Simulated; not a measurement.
# Single-point calculation, with input and output: Rb2Cl (charge −1)

Rb2Cl, charge −1, computed with RKS PBE-D4/def2-TZVPD.

The geometry comes from this level: PBE-D4/def2-TZVP.

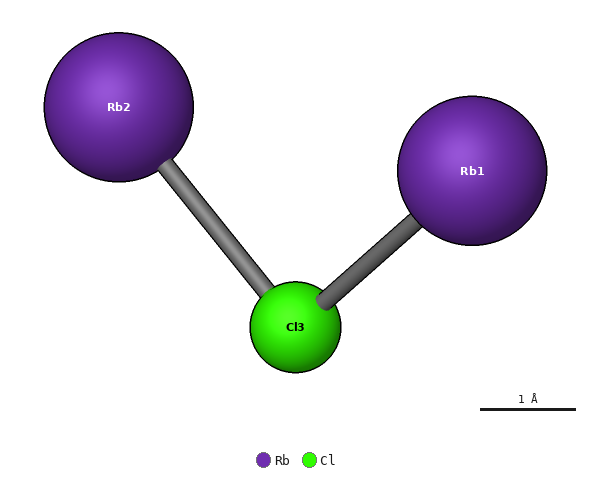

The structure (ball-and-stick view, seen at a tilt; atoms are numbered from 1 in the order of the input). Sticks mark near contacts.

### Key numbers

| quantity | value |
| --- | --- |
| outcome | converged |
| total energy | −13832.4355 eV |
| mean-field energy | −13832.3820 eV |
| dispersion energy | −0.0535 eV |
| SCF solution under orbital rotations | stable |
| HOMO | 0.51 eV |
| LUMO | 0.85 eV |
| hardware | 4 threads of AMD EPYC, 23 GiB of memory available, shared host |
| wall time | 0.55 s (CPU time 1.8 s) |
| peak memory | 0.3 GiB |

### Notes

The highest filled orbital lies above zero: either the extra electron isn't bound at this level, or the self-interaction error of the functional lifts the level.

### Input file
```yaml
crystal:
  periodic: [false, false, false]
  atoms:
    - {symbol: Rb, position_ang: [-1.596376, -1.358110, 1.011702]}
    - {symbol: Rb, position_ang: [2.088009, 1.003995, 0.220684]}
    - {symbol: Cl, position_ang: [-0.491643, 0.354116, -1.232386]}
basis:
  gaussian: {orbitals: def2-TZVPD, initial_orbitals: start.molden}
total_charge: -1
hamiltonian: {xc: pbe, dispersion: d4}
scf: {omitted_lower_state_checks: [starts]}
output: {orbitals: {seedname: orbitals}}
```

Launch command:
```bash
dft run in.yaml --threads 4 --pin off --events-out ev --progress --plain --max-ram 3916MiB
```

### What the program printed
```
Functional definition: PBE
  name "PBE"
  cite "Perdew, Burke & Ernzerhof, Phys. Rev. Lett. 77, 3865 (1996) doi:10.1103/PhysRevLett.77.3865"
  parent pbe
  parameter kappa = 0.804
  parameter beta = 0.06672455060314922
  exchange = pbe_x(kappa = kappa, mu = beta*pi^2/3)
  correlation = pbe_c(beta = beta)
these checks for a lower state are left out or cut short: starts
928 factors; their error is unknown
mean field evaluation 1: about -13832.3403 eV, gradient 8.3e0 eV
mean field evaluation 2: about -13832.3851 eV, gradient 1.1e-1 eV
mean field evaluation 4: about -13832.3820 eV, gradient 1.5e-3 eV
mean field evaluation 8: about -13832.3820 eV, gradient 7.5e-6 eV
mean field -13832.38195552 eV, -508.3306609402 hartree, gradient 7.5e-6 eV, S^2 0.000000; 0 other end points of the search recorded, 0 dependent functions left out
reference -13832.38198926 eV, -508.3306621800 hartree; 18, 18 occupied and 94, 94 virtual orbitals, 928 factors
Total energy: -13832.43552673 eV, -508.3326296456 hartree
Checks for a lower state left out: starts
```

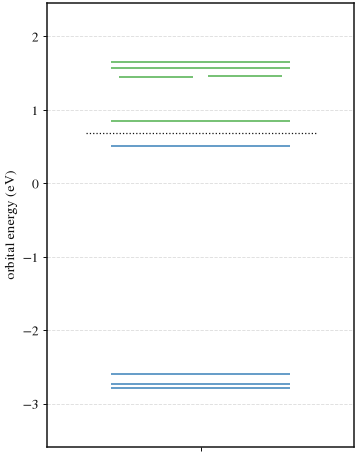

Orbital energies near the frontier; the dotted line parts filled from empty levels, and levels within 0.02 eV of each other stand side by side. Highest filled 0.51 eV, lowest empty 0.85 eV, 0.34 eV apart.
